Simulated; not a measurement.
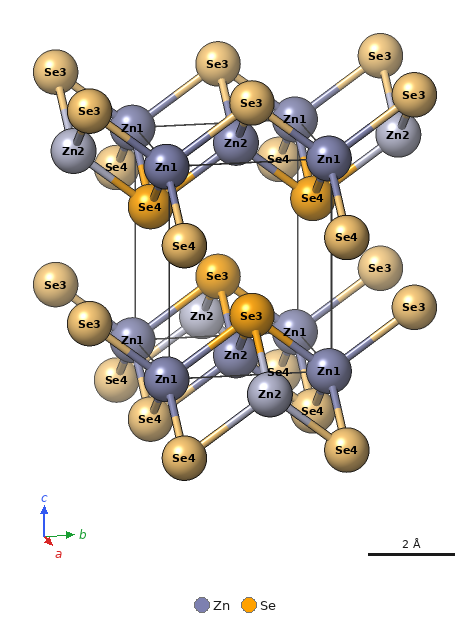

**Figure 1.** The structure as given in the input (ball-and-stick view of the cell of the calculation, seen slightly off an axis; neighbours outside the cell are drawn fainter; atoms are numbered from 1 in the order of the input).

## Run report: ZnSe, single-point calculation

System: ZnSe (P2₁/m, 4 atoms in the cell).
Method: DFT LDA, scalar-relativistic, plane waves, PAW, PAW set soft_1, no spin polarisation.

The structure derives from a Materials Project entry. Figures and captions count atoms from 1; the log counts them from 0 in places.

### Input
```yaml
crystal:
  lattice:
    - [3.882917231, 0.0, 0.0]
    - [0.0, 3.882917231, 0.0]
    - [0.0, 0.0, 5.1247381204]
  atoms:
    - { symbol: Zn, position: [0.0, -0.0160703915, 0.0] }
    - { symbol: Zn, position: [0.5, 0.5160703915, 0.0] }
    - { symbol: Se, position: [0.0, 0.5101967808, 0.2797006005] }
    - { symbol: Se, position: [0.5, -0.0101967808, 0.7202993995] }
basis:
  ecutwfc: 520.0
kpoints:
  mp_grid: { grid: [8, 8, 6] }
hamiltonian:
  xc: lda
  pseudopotentials: { kind: paw, paw: { folder: soft_1 } }
scf:
  occupations: { method: gaussian, width: 0.05 }
output:
  forces: true
  stress: true
  eigenvalues: true
  write_density: true
  write_potential: true
  elf: true
  volumetric_format: npy
```

Machine: 2 threads of Arm Neoverse N1, 98 GiB of memory available, shared host.

Run as:
```bash
dft run input.yaml --threads 2 --pin off --max-ram 4096MiB --backend cpu --events-out ev --progress --plain --runs-dir out
```

### The program's output
```
Warning: [file] the record states the generating functional pbe (its physics header spells it `PBE`), which answers neither for hamiltonian.xc's functional nor for the lda family's — results may be inconsistent (PPs are generated against a specific XC)
Warning: [file] the record states the generating functional pbe (its physics header spells it `PBE`), which answers neither for hamiltonian.xc's functional nor for the lda family's — results may be inconsistent (PPs are generated against a specific XC)
Engine: dft, aarch64-unknown-linux-gnu
Pseudopotentials: kind: paw
Pseudopotential: Zn, paw, valence charge 12, recommended cutoff 420 eV (normal), [file]
Pseudopotential: Se, paw, valence charge 16, recommended cutoff 420 eV (normal), [file]
Functional definition: SPW92
  exchange = slater_x
  correlation = pw_c
Crystal: 4 atoms, lattice volume = 77.266 Å³
Basis set: ecut = 520 eV, 2059 PW (Γ)
Bands: 34, of which v1, the nominal top of the filled ones, is band 28 counted from 1 (27 counted from 0)
Symmetry: 4 space group operations
Space group: P21/m (ITA 11), of the structure as read, at distance tolerance 4.3e-5 Å
k-points: 130 of 384
Non-local potential: Zn, projectors of the file, l = 0: 2, l = 1: 2, l = 2: 3, l = 3: 1
Non-local potential: Se, projectors of the file, l = 0: 2, l = 1: 2, l = 2: 3, l = 3: 1
PAW form: soft (Blöchl's): semilocal exchange-correlation on the pseudo side does not see the compensation charge
PAW frozen core: Zn, regenerated for the run's functional, and the local potential with it (the file was generated under x = pbe(κ = 0.804, μ = 0.2195149727645171), c = pbe(β = 0.06672455060314922))
PAW frozen core: Se, regenerated for the run's functional, and the local potential with it (the file was generated under x = pbe(κ = 0.804, μ = 0.2195149727645171), c = pbe(β = 0.06672455060314922))
PAW one-centre angular grid: Zn, 590 points (default); XC on 64 Gauss nodes
PAW one-centre angular grid: Se, 590 points (default); XC on 64 Gauss nodes
Initial density: superposition of atomic densities (chi_scale 0.1, normalization cell, long waves kept (reshape's long-wave potential 0.07 eV rms))
Initial wavefunctions: pseudopotential atomic-orbital guess
Functional: x = slater, c = lda
SCF iter   1: F=—  HF=-17261.974304 eV  |F-HF|=—  |Δ(HF+E_count)|=         —  Δρ=6.58e-2  dr2=3.91e0  ethr=3.10e-3  ⟨swp⟩=6.8  Hψ=20195  notcnv=0
preconditioner: auto → Resta (q_TF=auto, 2.586 Å⁻¹)  ε∞=5.0  [insulator: Δε(μ)=0.920 eV  Ē_g=12.659 eV  σ=0.050 eV  W_gap=1.00  n_scr=20 (ndim 8)  ℏωp=25.3 eV  f_vac=0.013  D(μ)=0.00/eV (n_scr^D=0)  ε∞_Penn≈5.0]
SCF iter   2: F=—  HF=-17261.025264 eV  |F-HF|=—  |Δ(HF+E_count)|=   9.49e-1  Δρ=1.91e-2  dr2=4.51e-1  ethr=3.10e-3  ⟨swp⟩=3.0  Hψ=8478  notcnv=0  defer=231
SCF iter   3: F=—  HF=-17260.852269 eV  |F-HF|=—  |Δ(HF+E_count)|=   1.73e-1  Δρ=1.32e-2  dr2=1.45e-1  ethr=8.05e-4  ⟨swp⟩=2.1  Hψ=7615  notcnv=0  defer=231
SCF iter   4: F=—  HF=-17260.816632 eV  |F-HF|=—  |Δ(HF+E_count)|=   3.56e-2  Δρ=5.95e-3  dr2=1.67e-2  ethr=2.58e-4  ⟨swp⟩=3.0  Hψ=7654  notcnv=0  defer=234
SCF iter   5: F=—  HF=-17260.819635 eV  |F-HF|=—  |Δ(HF+E_count)|=   3.00e-3  Δρ=1.02e-3  dr2=6.57e-4  ethr=2.98e-5  ⟨swp⟩=2.0  Hψ=7631  notcnv=0  defer=235
SCF iter   6: F=—  HF=-17260.819218 eV  |F-HF|=—  |Δ(HF+E_count)|=   4.17e-4  Δρ=5.94e-4  dr2=1.75e-4  ethr=1.17e-6  ⟨swp⟩=2.0  Hψ=7825  notcnv=0  defer=235
SCF iter   7: F=—  HF=-17260.819296 eV  |F-HF|=—  |Δ(HF+E_count)|=   7.84e-5  Δρ=2.25e-4  dr2=3.47e-5  ethr=3.12e-7  ⟨swp⟩=2.0  Hψ=7823  notcnv=0  defer=235
SCF iter   8: F=—  HF=-17260.819306 eV  |F-HF|=—  |Δ(HF+E_count)|=   9.82e-6  Δρ=3.01e-5  dr2=7.17e-7  ethr=6.19e-8  ⟨swp⟩=3.0  Hψ=6520  notcnv=0  defer=235
SCF iter   9: F=-17260.819307 eV  HF=-17260.819307 eV  |F-HF|=7.63e-8  |Δ(HF+E_count)|=   5.30e-7  Δρ=1.31e-5  dr2=7.79e-8  ethr=1.79e-10  ⟨swp⟩=15.2  Hψ=39470  notcnv=0
SCF 1 converged in 9 iterations: F = -17260.819307 eV  dr2 = 7.79e-8
  Residual-converged pass: ⟨swp⟩=1.0  Hψ=4940  notcnv=0  max |occ|·‖R‖ = 7.1e-9 eV (tolerance 1.0e-8 eV)  dr2=7.79e-8  dr2_onsite=7.39e-8  max |Δocc| = 6.8e-125
  greatest PAW one-centre occupation: 1.000 electrons in one spin orbital (limit 2), on the Se atom at site 3 (counted from 0), in its partial waves of l = 2
```

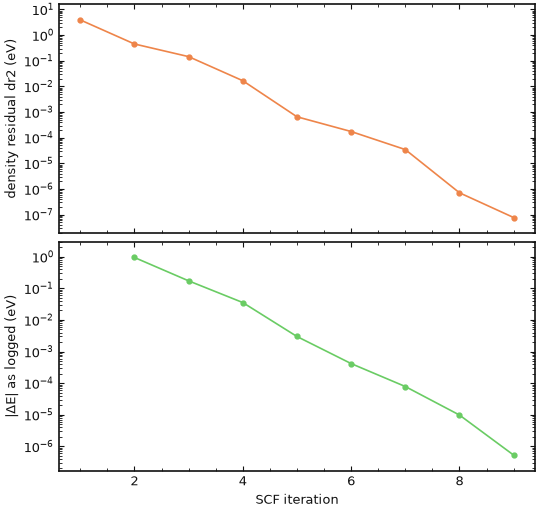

**Figure 2.** Convergence of the self-consistent field: density residual dr2 and size of the energy change against the SCF iteration. The residual falls at every step.

```
SCF converged after 9 iterations
Free energy (F): -17260.819307 eV
Harris-Foulkes:  -17260.819307 eV  (|F-HF|=7.63e-8)
Internal energy: -17260.819307 eV  (E = F + TS)
E sigma→0 (E₀):  -17260.819307 eV
Fermi energy:    9.492602 eV
--- Per-component energies (eV) ---
  E_band       = -699.412339
  E_kinetic    = 525.395681
  E_local      = -9358.938281  (includes V_loc(G=0)·N_el)
  E_nonlocal   = 944.885968
  E_hartree    = 4356.530408
  E_xc         = -328.564648
  E_vxc        = -288.929137  (∫ρ·V_xc dr)
  E_paw        = -7742.744260  (= ΣΔE_a)
  E_vpaw       = -1234.900130  (= ΣTr[D̂ρ^β])
  E_aug_tail   = 0.000174  (compensation charges beyond the density's cutoff)
  E_ewald      = -5664.933354
  E_core_change = 7.549007  (= ΣΔE_core)
  E_smearing   = -0.000000  (= −TS)
  E_closure    = -0.000000  (closes the sum)
  Σ components = -17260.819307   (vs F -17260.819307, Δ=0.00e0)
--- Forces (eV/Å), atoms counted from 1 ---
  atom   1  Zn     0.00000000     0.85895343    -0.10942826
  atom   2  Zn     0.00000000    -0.85895343     0.10942826
  atom   3  Se     0.00000000    -0.68582173     0.98361585
  atom   4  Se     0.00000000     0.68582173    -0.98361585
  max |Σ_I F_I| component: 1.11e-16 eV/Å
--- Stress (GPa, compression-positive) ---
        6.999123       0.000000       0.000000
        0.000000       7.614911      -3.655702
        0.000000      -3.655702       7.037276
  P = ⅓ Tr σ = 7.2171 GPa (72.171 kbar)
--- Band table (eV; the first three rows and the last of 130) ---
  k-point 0: bands = ["-38.7699", "-38.7695", "-38.7674", "-38.7664", "-38.7621", "-38.7616", "-38.7589", "-38.7589", "-38.7561", "-38.7552", "-5.8577", "-4.1737", "0.7593", "0.8619", "0.9871", "0.9962", "1.1688", "1.5347", "1.5487", "1.6989", "1.7965", "2.0899", "3.6551", "5.4503", "5.4889", "8.3435", "8.6723", "8.6839", "10.3013", "10.3999", "11.0188", "14.0192", "14.0247", "14.4641"]
  k-point 1: bands = ["-38.7699", "-38.7695", "-38.7673", "-38.7665", "-38.7621", "-38.7617", "-38.7589", "-38.7589", "-38.7561", "-38.7553", "-5.7741", "-4.2997", "0.7651", "0.8621", "0.9779", "0.9873", "1.1233", "1.5384", "1.5501", "1.7019", "1.7966", "2.0899", "3.8337", "5.5593", "5.5980", "7.8534", "8.4130", "8.4340", "10.3802", "10.7444", "11.6327", "13.9174", "14.3238", "14.4226"]
  k-point 2: bands = ["-38.7699", "-38.7695", "-38.7672", "-38.7666", "-38.7621", "-38.7617", "-38.7590", "-38.7589", "-38.7560", "-38.7553", "-5.5483", "-4.6086", "0.7818", "0.8625", "0.9598", "0.9699", "1.0440", "1.5435", "1.5528", "1.7079", "1.7966", "2.0899", "4.2188", "5.8271", "5.8682", "7.0677", "7.9264", "7.9389", "10.5870", "11.4705", "12.7579", "13.1993", "14.9904", "15.0626"]
  k-point 129: bands = ["-38.7696", "-38.7696", "-38.7671", "-38.7671", "-38.7615", "-38.7615", "-38.7586", "-38.7586", "-38.7558", "-38.7558", "-4.3200", "-4.3200", "0.7358", "0.7358", "1.3690", "1.3690", "1.5227", "1.5227", "1.6157", "1.6157", "1.6989", "1.6989", "3.8843", "3.8843", "4.6909", "4.6909", "5.0672", "5.0672", "13.7866", "13.7866", "14.4740", "14.4740", "17.0549", "17.0549"]
```

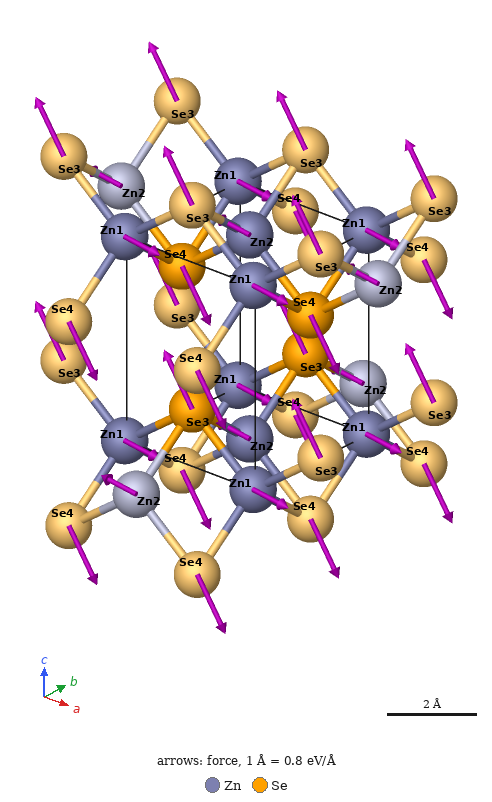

**Figure 3.** Forces on the atoms as pink arrows (ball-and-stick view of the cell of the calculation, set on other vectors, seen at an oblique angle; neighbours outside the cell are drawn fainter; atoms are numbered from 1 in the order of the input). The largest act on Se3, Se4 (1.20 eV/Å); Zn1, Zn2 (0.87 eV/Å). The geometry is not a stationary point of this energy.

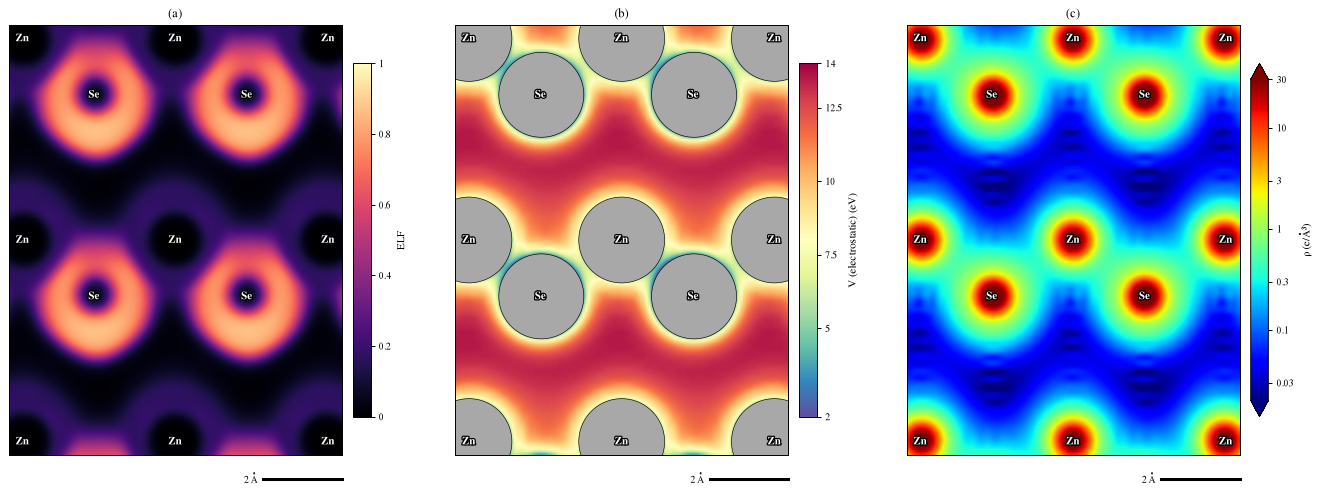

**Figure 4.** (a) ELF; (b) electrostatic potential energy of an electron; (c) valence electron density on the (010) plane of the conventional cell. Grey discs, where drawn, cover atomic cores. Zn–Se (2.33 Å): ρ is about 0.56 e/Å³ halfway; the ELF is about 0.55 at the midpoint. Zn–Se (2.50 Å): ρ is about 0.42 e/Å³ halfway; the ELF is about 0.50 at the midpoint. Away from the nuclei the density in this plane falls to 0.008 e/Å³ at its lowest. Outside the cores the potential energy rises away from the atoms and is highest about 2.2 Å from the nearest atoms; outside the discs it spans about 12 eV, and its zero is arbitrary. The fields are those of the smooth PAW valence density.

### Summary

- outcome: converged
- space group (tolerance 0.01 Å): P2₁/m (11)
- electrons treated: 56
- free energy: −17260.8193 eV
- Fermi energy: 9.493 eV
- gap on the k-point mesh: 1.62 eV
- pressure: 7.22 GPa
- largest force (length of the vector): 1.199 eV/Å
- wall time: 39 s (CPU time 76 s)
- peak memory: 0.57 GiB

### Remarks

The program warns: the PAW datasets were made with another functional. The cell is under a pressure of 7.2 GPa at this level, so it is not at its equilibrium volume.
